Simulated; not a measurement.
## LiF (Fm-3m): Ca_Li, q = 0

One charge state (0) of a substitutional impurity in LiF (Fm-3m), run in a cell of 54 host atoms with 1 Li taken out and 1 Ca put in.

Program: an electronic-structure code. Level of theory: plane-wave PAW DFT, PBEsol; relaxation and single points of a defect supercell. Results are calculated unless marked as measured.

### Step 1. The structure

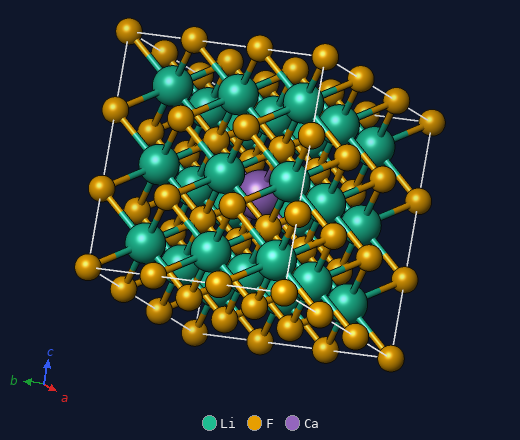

Start, viewed from a free direction; lithium teal, fluorine orange, calcium purple. Bonds to atoms that aren't drawn are left out. Some periodic images of atoms are drawn too.

The cell holds 54 atoms: 26 Li, 27 F and 1 Ca. Cell: a = 8.499 Å, b = 8.499 Å, c = 8.499 Å, α = 60.0°, β = 60.0°, γ = 60.0°. It derives from LiF (space group Fm-3m). Nearest the centre at fractional (0.667, 0.667, 0.333): Ca51 at 0.00 Å, F28 at 2.00 Å, F34 at 2.00 Å, F32 at 2.00 Å, F44 at 2.00 Å, F46 at 2.00 Å, F50 at 2.00 Å, Li13 at 2.83 Å.

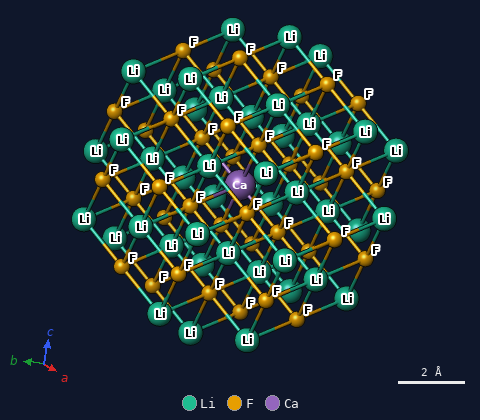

The atoms within 5 Å of the centre.

Known beforehand: the electronic dielectric constant, 2.09, and the static one, 9.46, from a response run on this crystal (DFPT, PBEsol) at that run's own cell.

The cell's shortest repeat is 8.5 Å.

The total moment is held at 1 μB.

### Step 2. Relaxing the atoms, PBEsol

Random displacements of about 0.05 Å break the site symmetry at the start, so that the relaxation can reach a distorted minimum if there is one. Forces are taken at one point at (¼, ¼, ¼). The electron count is odd, so at least one spin is unpaired; this run locks the moment at 1 μB.

File q0_M1.relax/input.yaml:

```yaml
crystal:
  lattice:
    - [0.0, 6.00988155, 6.00988155]
    - [6.00988155, 0.0, 6.00988155]
    - [6.00988155, 6.00988155, 0.0]
  atoms:
    - { symbol: Li, position: [0.0, 0.0, 0.0] }
    - { symbol: F, position: [0.16666667, 0.16666667, 0.16666667] }
    - { symbol: Li, position: [0.0, 0.0, 0.33333333] }
    - { symbol: F, position: [0.16666667, 0.16666667, 0.5] }
    - { symbol: Li, position: [0.0, 0.0, 0.66666667] }
    - { symbol: F, position: [0.16666667, 0.16666667, 0.83333333] }
    - { symbol: Li, position: [0.0, 0.33333333, 0.0] }
    - { symbol: F, position: [0.16666667, 0.5, 0.16666667] }
    - { symbol: Li, position: [0.0, 0.33333333, 0.33333333] }
    - { symbol: F, position: [0.16666667, 0.5, 0.5] }
    - { symbol: Li, position: [0.0, 0.33333333, 0.66666667] }
    - { symbol: F, position: [0.16666667, 0.5, 0.83333333] }
    - { symbol: Li, position: [0.0, 0.66666667, 0.0] }
    - { symbol: F, position: [0.16666667, 0.83333333, 0.16666667] }
    - { symbol: Li, position: [0.0, 0.66666667, 0.33333333] }
    - { symbol: F, position: [0.16666667, 0.83333333, 0.5] }
    - { symbol: Li, position: [0.0, 0.66666667, 0.66666667] }
    - { symbol: F, position: [0.16666667, 0.83333333, 0.83333333] }
    - { symbol: Li, position: [0.33333333, 0.0, 0.0] }
    - { symbol: F, position: [0.5, 0.16666667, 0.16666667] }
    - { symbol: Li, position: [0.33333333, 0.0, 0.33333333] }
    - { symbol: F, position: [0.5, 0.16666667, 0.5] }
    - { symbol: Li, position: [0.33333333, 0.0, 0.66666667] }
    - { symbol: F, position: [0.5, 0.16666667, 0.83333333] }
    - { symbol: Li, position: [0.33333333, 0.33333333, 0.0] }
    - { symbol: F, position: [0.5, 0.5, 0.16666667] }
    - { symbol: Li, position: [0.33333333, 0.33333333, 0.33333333] }
    - { symbol: F, position: [0.5, 0.5, 0.5] }
    - { symbol: Li, position: [0.33333333, 0.33333333, 0.66666667] }
    - { symbol: F, position: [0.5, 0.5, 0.83333333] }
    - { symbol: Li, position: [0.33333333, 0.66666667, 0.0] }
    - { symbol: F, position: [0.5, 0.83333333, 0.16666667] }
    - { symbol: Li, position: [0.33333333, 0.66666667, 0.33333333] }
    - { symbol: F, position: [0.5, 0.83333333, 0.5] }
    - { symbol: Li, position: [0.33333333, 0.66666667, 0.66666667] }
    - { symbol: F, position: [0.5, 0.83333333, 0.83333333] }
    - { symbol: Li, position: [0.66666667, 0.0, 0.0] }
    - { symbol: F, position: [0.83333333, 0.16666667, 0.16666667] }
    - { symbol: Li, position: [0.66666667, 0.0, 0.33333333] }
    - { symbol: F, position: [0.83333333, 0.16666667, 0.5] }
    - { symbol: Li, position: [0.66666667, 0.0, 0.66666667] }
    - { symbol: F, position: [0.83333333, 0.16666667, 0.83333333] }
    - { symbol: Li, position: [0.66666667, 0.33333333, 0.0] }
    - { symbol: F, position: [0.83333333, 0.5, 0.16666667] }
    - { symbol: Li, position: [0.66666667, 0.33333333, 0.33333333] }
    - { symbol: F, position: [0.83333333, 0.5, 0.5] }
    - { symbol: Li, position: [0.66666667, 0.33333333, 0.66666667] }
    - { symbol: F, position: [0.83333333, 0.5, 0.83333333] }
    - { symbol: Li, position: [0.66666667, 0.66666667, 0.0] }
    - { symbol: F, position: [0.83333333, 0.83333333, 0.16666667] }
    - { symbol: Ca, position: [0.66666667, 0.66666667, 0.33333333] }
    - { symbol: F, position: [0.83333333, 0.83333333, 0.5] }
    - { symbol: Li, position: [0.66666667, 0.66666667, 0.66666667] }
    - { symbol: F, position: [0.83333333, 0.83333333, 0.83333333] }
  host:
    repeats: [3, 3, 3]
    atoms:
      - { symbol: Li, position: [0.0, 0.0, 0.0] }
      - { symbol: F, position: [0.5, 0.5, 0.5] }
basis:
  ecutwfc: 420
  xc_grid: 2
hamiltonian:
  xc: pbesol
  pseudopotentials: { kind: paw, paw: { folder: soft_1 }, xc_functional: pbe }
kpoints:
  mp_grid: { grid: [1, 1, 1], shift: [0.25, 0.25, 0.25] }
magnetization:
  spin_polarized: true
  initial_magnetization: 1
  spin_locking: { lock_magnetization: hard }
scf:
  occupations: { method: fixed }
  max_iter: 80
output:
  forces: true
  charged_corrections:
    epsilon: 2.09
    static_epsilon: 9.46
    defect_position: [0.666667, 0.666667, 0.333333]
relax:
  f_tol: 0.02
  max_steps: 80
  random_displacement: { amplitude: 0.05, seed: 8676 }
checkpoint:
  write: "../q0_M1.relax.run"
  compress: false
  write_wavefunctions: true
  write_every: 100000
```

Started as:

```bash
dft run input.yaml --threads 4 --pin off --max-ram 7536MiB --backend cpu --events-out ev --progress --plain --runs-dir out
```

Numbers of over 12 decimals in the logs are rounded to 6 here.

Output:

```text
[... repeated set-up lines and file paths are left out, and long positions are rounded to six places ...]
Engine: dft, aarch64-unknown-linux-gnu
Pseudopotentials: kind: paw
Pseudopotential: Li, paw, valence charge 3, recommended cutoff 420 eV (normal), soft_1/Li.paw
Pseudopotential: F, paw, valence charge 7, recommended cutoff 420 eV (normal), soft_1/F.paw
Pseudopotential: Ca, paw, valence charge 10, recommended cutoff 420 eV (normal), soft_1/Ca.paw
Functional definition: PBEsol
  exchange = pbesol_x
  correlation = pbesol_c
Crystal: 54 atoms, lattice volume = 434.138 Å³
Basis set: ecut = 420 eV, 8441 PW (Γ), exchange–correlation on 120×120×120 points (8 copies of the dense FFT grid, shifted against one another)
Bands: 193, of which v1, the nominal top of the filled ones, is band 139 counted from 1 (138 counted from 0)
Symmetry: 1 space group operations
k-points: 1
Non-local potential: Li, projectors of the file, l = 0: 3, l = 1: 2, l = 2: 1
Non-local potential: F, projectors of the file, l = 0: 2, l = 1: 2, l = 2: 1
Non-local potential: Ca, projectors of the file, l = 0: 3, l = 1: 2, l = 2: 2
PAW form: soft (Blöchl's): semilocal exchange-correlation on the pseudo side does not see the compensation charge
PAW frozen core: F, regenerated for the run's functional, and the local potential with it (the file was generated under x = pbe(κ = 0.804, μ = 0.219515), c = pbe(β = 0.066725))
PAW frozen core: Ca, regenerated for the run's functional, and the local potential with it (the file was generated under x = pbe(κ = 0.804, μ = 0.219515), c = pbe(β = 0.066725))
PAW one-centre angular grid: Li, 110 points (default); XC on 64 Gauss nodes
PAW one-centre angular grid: F, 110 points (default); XC on 64 Gauss nodes
PAW one-centre angular grid: Ca, 110 points (default); XC on 64 Gauss nodes
Initial density: superposition of atomic densities (chi_scale 0.1, normalization cell, long waves kept (reshape's long-wave potential 0.31 eV rms))
Starting moments: Σ|m| = 1 μB on 54 of 54 sites
Initial wavefunctions: pseudopotential atomic-orbital guess
Functional: x = pbesol(κ = 0.804, μ = 0.123457), c = pbesol(β = 0.046)
SCF iter   1: F=—  HF=-28773.330556 eV  |F-HF|=—  |Δ(HF+E_count)|=         —  Δρ=5.47e-2 (↑5.47e-2 ↓4.42e-2)  dr2=5.76e1  dr2_m=4.55e-1  M=1.000 μB ∫|m|=1.044 μB  β_m=0.30  ethr=3.10e-3  ⟨swp⟩=6.0  Hψ=1180  notcnv=0  defer=104
preconditioner: auto → Resta (q_TF=auto, 2.531 Å⁻¹)  ε∞=2.9  [insulator: Δε(μ)=0.016 eV  Ē_g=19.242 eV  n_scr=112 (ndim 8)  ℏωp=26.3 eV  f_vac=0.000  ε∞_Penn≈2.9]
spin=Collinear: Resta preconditioning applied to the charge; magnetization (m = ρ↑ − ρ↓) channel mixes plain (no charge-response kernel on spin).
SCF iter   2: F=—  HF=-28762.579922 eV  |F-HF|=—  |Δ(HF+E_count)|=    1.08e1  Δρ=2.80e-2 (↑2.80e-2 ↓2.41e-2)  dr2=1.48e1  dr2_m=1.58e-1  M=1.000 μB ∫|m|=1.031 μB  β_m=0.42  ethr=3.10e-3  ⟨swp⟩=4.0  Hψ=802  notcnv=0  defer=104
SCF iter   3: F=—  HF=-28761.406006 eV  |F-HF|=—  |Δ(HF+E_count)|=    1.17e0  Δρ=1.44e-2 (↑1.44e-2 ↓1.13e-2)  dr2=1.28e0  dr2_m=1.67e-1  M=1.000 μB ∫|m|=1.018 μB  β_m=0.48  ethr=3.10e-3  ⟨swp⟩=4.5  Hψ=685  notcnv=0  defer=103
SCF iter   4: F=—  HF=-28761.481665 eV  |F-HF|=—  |Δ(HF+E_count)|=   7.57e-2  Δρ=7.56e-3 (↑7.56e-3 ↓6.55e-3)  dr2=4.21e-1  dr2_m=4.30e-2  M=1.000 μB ∫|m|=1.016 μB  β_m=0.71  ethr=4.63e-4  ⟨swp⟩=4.0  Hψ=623  notcnv=0  defer=105
SCF iter   5: F=—  HF=-28761.572736 eV  |F-HF|=—  |Δ(HF+E_count)|=   9.11e-2  Δρ=2.04e-3 (↑2.04e-3 ↓1.72e-3)  dr2=4.08e-2  dr2_m=3.22e-3  M=1.000 μB ∫|m|=1.032 μB  β_m=0.64  ethr=1.52e-4  ⟨swp⟩=5.5  Hψ=594  notcnv=0  defer=105
SCF iter   6: F=—  HF=-28761.567676 eV  |F-HF|=—  |Δ(HF+E_count)|=   5.06e-3  Δρ=1.23e-3 (↑1.23e-3 ↓5.30e-4)  dr2=9.16e-3  dr2_m=1.54e-3  M=1.000 μB ∫|m|=1.033 μB  β_m=0.77  ethr=1.47e-5  ⟨swp⟩=4.0  Hψ=550  notcnv=0  defer=105
SCF iter   7: F=—  HF=-28761.568589 eV  |F-HF|=—  |Δ(HF+E_count)|=   9.12e-4  Δρ=3.17e-4 (↑3.17e-4 ↓1.95e-4)  dr2=8.71e-4  dr2_m=9.94e-5  M=1.000 μB ∫|m|=1.032 μB  β_m=0.82  ethr=3.31e-6  ⟨swp⟩=4.5  Hψ=571  notcnv=0  defer=105
SCF iter   8: F=—  HF=-28761.568654 eV  |F-HF|=—  |Δ(HF+E_count)|=   6.50e-5  Δρ=7.85e-5 (↑7.85e-5 ↓5.13e-5)  dr2=4.42e-5  dr2_m=4.96e-6  M=1.000 μB ∫|m|=1.032 μB  β_m=0.85  ethr=3.14e-7  ⟨swp⟩=3.0  Hψ=574  notcnv=0  defer=105
SCF iter   9: F=—  HF=-28761.568663 eV  |F-HF|=—  |Δ(HF+E_count)|=   9.43e-6  Δρ=4.32e-5 (↑4.32e-5 ↓3.59e-5)  dr2=1.46e-5  dr2_m=6.25e-7  M=1.000 μB ∫|m|=1.032 μB  β_m=0.73  ethr=3.61e-9  ⟨swp⟩=5.0  Hψ=900  notcnv=0
SCF iter  10: F=—  HF=-28761.568661 eV  |F-HF|=—  |Δ(HF+E_count)|=   2.18e-6  Δρ=7.28e-6 (↑7.28e-6 ↓5.44e-6)  dr2=4.86e-7  dr2_m=5.62e-8  M=1.000 μB ∫|m|=1.032 μB  β_m=0.87  ethr=3.61e-9  ⟨swp⟩=4.0  Hψ=898  notcnv=0
SCF iter  11: F=-28761.568661 eV  HF=-28761.568661 eV  |F-HF|=1.39e-8  |Δ(HF+E_count)|=   5.42e-8  Δρ=1.64e-6 (↑1.64e-6 ↓1.43e-6)  dr2=3.24e-8  dr2_m=3.32e-10  M=1.000 μB ∫|m|=1.032 μB  ethr=1.75e-10  ⟨swp⟩=2.5  Hψ=674  notcnv=0
SCF 1 converged in 11 iterations: F = -28761.568661 eV  dr2 = 3.24e-8
  greatest PAW one-centre occupation: 1.000 electrons in one spin orbital (limit 2), on the Li atom at site 34 (counted from 0), in its partial waves of l = 0
relax step   1: F+E_penalty+E_count = -28761.56866086 eV  Δ(F+E_penalty+E_count) = +0.000e0 eV  max|allowed force component| = 3.137e0 eV/Å  Δτ_max = 0.0000 Å  (11 SCF iters, dr2 threshold 1.00e-5 eV, accepted)
[... the SCF cycles and remarks between the steps are left out from here to the last step ...]
relax step   2: F+E_penalty+E_count = -28762.78774941 eV  Δ(F+E_penalty+E_count) = -1.219e0 eV  max|allowed force component| = 1.336e0 eV/Å  Δτ_max = 0.0976 Å  (6 SCF iters, dr2 threshold 1.00e-4 eV, accepted)
relax step   3: F+E_penalty+E_count = -28763.28693831 eV  Δ(F+E_penalty+E_count) = -4.992e-1 eV  max|allowed force component| = 5.343e-1 eV/Å  Δτ_max = 0.1033 Å  (7 SCF iters, dr2 threshold 1.00e-4 eV, accepted)
relax step   4: F+E_penalty+E_count = -28763.41727948 eV  Δ(F+E_penalty+E_count) = -1.303e-1 eV  max|allowed force component| = 4.988e-1 eV/Å  Δτ_max = 0.2000 Å  (7 SCF iters, dr2 threshold 4.57e-5 eV, accepted)
relax step   5: F+E_penalty+E_count = -28763.52459049 eV  Δ(F+E_penalty+E_count) = -1.073e-1 eV  max|allowed force component| = 1.372e-1 eV/Å  Δτ_max = 0.0984 Å  (6 SCF iters, dr2 threshold 3.98e-5 eV, accepted)
relax step   6: F+E_penalty+E_count = -28763.50403195 eV  Δ(F+E_penalty+E_count) = +2.056e-2 eV  max|allowed force component| = 4.293e-1 eV/Å  Δτ_max = 0.0852 Å  (9 SCF iters, dr2 threshold 1.42e-6 eV, rejected (line search))
relax step   7: F+E_penalty+E_count = -28763.54991086 eV  Δ(F+E_penalty+E_count) = -2.532e-2 eV  max|allowed force component| = 7.344e-2 eV/Å  Δτ_max = 0.0418 Å  (9 SCF iters, accepted)
relax step   8: F+E_penalty+E_count = -28763.56017909 eV  Δ(F+E_penalty+E_count) = -1.027e-2 eV  max|allowed force component| = 8.665e-2 eV/Å  Δτ_max = 0.0562 Å  (9 SCF iters, dr2 threshold 4.08e-7 eV, accepted)
relax step   9: F+E_penalty+E_count = -28763.57571524 eV  Δ(F+E_penalty+E_count) = -1.554e-2 eV  max|allowed force component| = 1.138e-1 eV/Å  Δτ_max = 0.0885 Å  (9 SCF iters, dr2 threshold 2.15e-6 eV, accepted)
relax step  10: F+E_penalty+E_count = -28763.59171911 eV  Δ(F+E_penalty+E_count) = -1.600e-2 eV  max|allowed force component| = 6.738e-2 eV/Å  Δτ_max = 0.0313 Å  (6 SCF iters, dr2 threshold 1.30e-5 eV, accepted)
relax step  11: F+E_penalty+E_count = -28763.56694784 eV  Δ(F+E_penalty+E_count) = +2.477e-2 eV  max|allowed force component| = 1.475e-1 eV/Å  Δτ_max = 0.0876 Å  (8 SCF iters, dr2 threshold 1.59e-6 eV, rejected (line search))
relax step  12: F+E_penalty+E_count = -28763.59822466 eV  Δ(F+E_penalty+E_count) = -6.506e-3 eV  max|allowed force component| = 5.709e-2 eV/Å  Δτ_max = 0.0426 Å  (9 SCF iters, accepted)
relax step  13: F+E_penalty+E_count = -28763.60154545 eV  Δ(F+E_penalty+E_count) = -3.321e-3 eV  max|allowed force component| = 3.143e-2 eV/Å  Δτ_max = 0.0304 Å  (7 SCF iters, dr2 threshold 1.14e-6 eV, accepted)
relax step  14: F+E_penalty+E_count = -28763.60212772 eV  Δ(F+E_penalty+E_count) = -5.823e-4 eV  max|allowed force component| = 2.402e-2 eV/Å  Δτ_max = 0.0123 Å  (7 SCF iters, accepted)
SCF iter   1: F=—  HF=-28763.601921 eV  |F-HF|=—  |Δ(HF+E_count)|=         —  Δρ=1.94e-4 (↑1.90e-4 ↓1.94e-4)  dr2=1.93e-4  dr2_m=5.45e-6  M=1.000 μB ∫|m|=1.022 μB  β_m=0.30  ethr=1.22e-6  ⟨swp⟩=5.0  Hψ=726  notcnv=0  defer=105
SCF iter   2: F=—  HF=-28763.601927 eV  |F-HF|=—  |Δ(HF+E_count)|=   5.15e-6  Δρ=1.36e-4 (↑1.32e-4 ↓1.36e-4)  dr2=9.35e-5  dr2_m=2.71e-6  M=1.000 μB ∫|m|=1.022 μB  β_m=0.62  ethr=6.95e-8  ⟨swp⟩=1.0  Hψ=402  notcnv=0  defer=104
SCF iter   3: F=—  HF=-28763.602555 eV  |F-HF|=—  |Δ(HF+E_count)|=   6.29e-4  Δρ=1.60e-5 (↑1.56e-5 ↓1.60e-5)  dr2=3.52e-6  dr2_m=3.06e-8  M=1.000 μB ∫|m|=1.022 μB  β_m=0.65  ethr=3.38e-8  ⟨swp⟩=2.0  Hψ=507  notcnv=0  defer=100
SCF iter   4: F=—  HF=-28763.602555 eV  |F-HF|=—  |Δ(HF+E_count)|=   1.55e-7  Δρ=6.65e-6 (↑6.65e-6 ↓6.61e-6)  dr2=4.90e-7  dr2_m=4.19e-9  M=1.000 μB ∫|m|=1.023 μB  β_m=0.69  ethr=1.27e-9  ⟨swp⟩=2.0  Hψ=501  notcnv=0  defer=100
iter 5 did not close the SCF: its close was put off for a magnetic moment that had not settled (scf_convergence_deferred on its scf_iter line)
SCF iter   5: F=-28763.602555 eV  HF=-28763.602555 eV  |F-HF|=9.69e-9  |Δ(HF+E_count)|=   1.23e-8  Δρ=2.14e-6 (↑2.03e-6 ↓2.14e-6)  dr2=4.89e-8  dr2_m=1.18e-9  M=1.000 μB ∫|m|=1.023 μB  β_m=0.82  ethr=3.61e-11  ⟨swp⟩=3.0  Hψ=948  notcnv=0
SCF iter   6: F=-28763.602555 eV  HF=-28763.602555 eV  |F-HF|=5.42e-10  |Δ(HF+E_count)|=   2.05e-8  Δρ=4.90e-7 (↑4.54e-7 ↓4.90e-7)  dr2=2.79e-9  dr2_m=3.97e-11  M=1.000 μB ∫|m|=1.023 μB  ethr=1.77e-11  ⟨swp⟩=1.0  Hψ=957  notcnv=0
SCF 15 converged in 6 iterations: F = -28763.602555 eV  dr2 = 2.79e-9
relax step  15: F+E_penalty+E_count = -28763.60255511 eV  Δ(F+E_penalty+E_count) = -4.274e-4 eV  max|allowed force component| = 3.393e-3 eV/Å  Δτ_max = 0.0054 Å  (6 SCF iters, accepted)
NSCF: frozen V_eff on 1 k-points
the band table was solved once a step of the walk had ended and its energy, with any forces and stress, was formed, with the checks that follow a solve (1865 applications of the Hamiltonian). They found nothing against the state; [...]
SCF converged after 6 iterations
Stability checked in part: among states of this total moment the steps that led to this state did not find it unstable. No probe was made; neither looks for a lower state of another moment (fixed_total_moment; see scf.lower_state_search)
Magnetization: 1.0000 μB (139.0000 up, 138.0000 down)
Absolute magnetization: 1.0243 μB (∫|ρ↑−ρ↓|, with the PAW one-centre terms)
Spin contamination: 0.0011 ħ² per cell (⟨S²⟩ above its minimum at these occupations)
Per-site moments (μB) at R_I (Å): [(0.000405569, 0.761486), (0.00032824, 0.789819), (0.00063485, 0.818482), [... 51 left out ...]
Free energy (F): -28763.602555 eV
Harris-Foulkes:  -28763.602555 eV  (|F-HF|=5.42e-10)
Internal energy: -28763.602555 eV  (E = F + TS)
E sigma→0 (E₀):  -28763.602555 eV
Fermi energy:    9.642908 (↑ 9.642908, ↓ 1.637557) eV
--- Per-component energies (eV) ---
  E_band       = -3083.499278
  E_kinetic    = 6082.716811
  E_local      = -17883.332642  (includes V_loc(G=0)·N_el)
  E_nonlocal   = 1954.324714
  E_hartree    = 6191.661392
  E_xc         = -2441.218606
  E_vxc        = -3148.603667  (∫ρ·V_xc dr)
  E_paw        = -6788.072477  (= ΣΔE_a)
  E_vpaw       = -2471.953315  (= ΣTr[D̂ρ^β])
  E_aug_tail   = 0.025905  (compensation charges beyond the density's cutoff)
  E_ewald      = -15880.972398
  E_core_change = 1.264746  (= ΣΔE_core)
  E_smearing   = -0.000000  (= −TS)
  E_closure    = -0.000000  (closes the sum)
  Σ components = -28763.602555   (vs F -28763.602555, Δ=0.00e0)
--- Forces (eV/Å), atoms counted from 1 ---
  atom   1  Li    -0.00004453    -0.00091422     0.00071495
  atom   2  F     -0.00135116     0.00010300     0.00077152
  [... 25 atoms left out ...]
  atom  28  F     -0.00080464    -0.00021939    -0.00048369
  [... 3 atoms left out ...]
  atom  32  F     -0.00003506    -0.00051110    -0.00059109
  [... 1 atom left out ...]
  atom  34  F      0.00088407     0.00060119     0.00114697
  atom  35  Li    -0.00166576    -0.00152069     0.00154357
  [... 8 atoms left out ...]
  atom  44  F      0.00239542     0.00007290     0.00000293
  [... 1 atom left out ...]
  atom  46  F      0.00113158    -0.00339269    -0.00107188
  atom  47  Li    -0.00080399    -0.00028474     0.00047711
  [... 2 atoms left out ...]
  atom  50  F      0.00094482    -0.00064111    -0.00288652
  atom  51  Ca    -0.00032251     0.00269544     0.00209496
  [... 1 atom left out ...]
  atom  53  Li    -0.00073423     0.00008506     0.00006151
  [... 1 atom left out ...]
  max |Σ_I F_I| component: 1.43e-5 eV/Å
--- Band table (eV) ---
  k-point 0 ↑: bands = ["-38.8060", "-38.7926", "-38.7881", "-38.7369", [... 185 left out ...] "18.6695", "18.9075", "18.9173", "19.1223"]
  k-point 0 ↓: bands = ["-38.8008", "-38.7872", "-38.7824", "-38.7352", [... 185 left out ...] "18.7428", "18.9505", "18.9899", "19.2658"]
--- Relaxed structure (15 steps of the walk, 13 accepted, 0 SCFs on fresh bases) ---
  F+E_penalty+E_count = -28763.60255511 eV   max|allowed force component| = 3.393e-3 eV/Å
  atoms:
    - { symbol: Li, position: [-0.001131, 0.004988, -0.000830] }
    - { symbol: F, position: [0.166022, 0.166431, 0.167264] }
    [... 25 atoms left out ...]
    - { symbol: F, position: [0.492183, 0.483966, 0.512847] }
    [... 3 atoms left out ...]
    - { symbol: F, position: [0.492208, 0.845414, 0.151341] }
    [... 1 atom left out ...]
    - { symbol: F, position: [0.492346, 0.845440, 0.512908] }
    - { symbol: Li, position: [0.326028, 0.666357, 0.675854] }
    [... 8 atoms left out ...]
    - { symbol: F, position: [0.816207, 0.483522, 0.150921] }
    [... 1 atom left out ...]
    - { symbol: F, position: [0.817021, 0.484132, 0.550019] }
    - { symbol: Li, position: [0.665088, 0.322250, 0.681138] }
    [... 2 atoms left out ...]
    - { symbol: F, position: [0.816924, 0.882676, 0.151541] }
    - { symbol: Ca, position: [0.684815, 0.660659, 0.328041] }
    [... 1 atom left out ...]
    - { symbol: Li, position: [0.664866, 0.666375, 0.681151] }
    [... 1 atom left out ...]
```

Elapsed: 93 s, on 4 threads of Arm Neoverse V2, shared host; peak memory 1.2 GiB; 6 min of CPU time.

[end of part 1 of 2]

[Logs are printed without paths, hosts, clocks, repeated set-up lines and the standing remarks that a program may print on its own settings, such as how far it seeks lower states.]

[Hosts, paths, dates, database ids (printed as entryN), source tags and the programs' standing remarks are cut or masked in the printed files.]

[A defect's name tells the site on which it was built; relaxed atoms can leave that site.]

[For some hosts the program warned that the k-mesh of the response run may be too coarse for force constants and the static dielectric constant; such warnings are not shown here.]
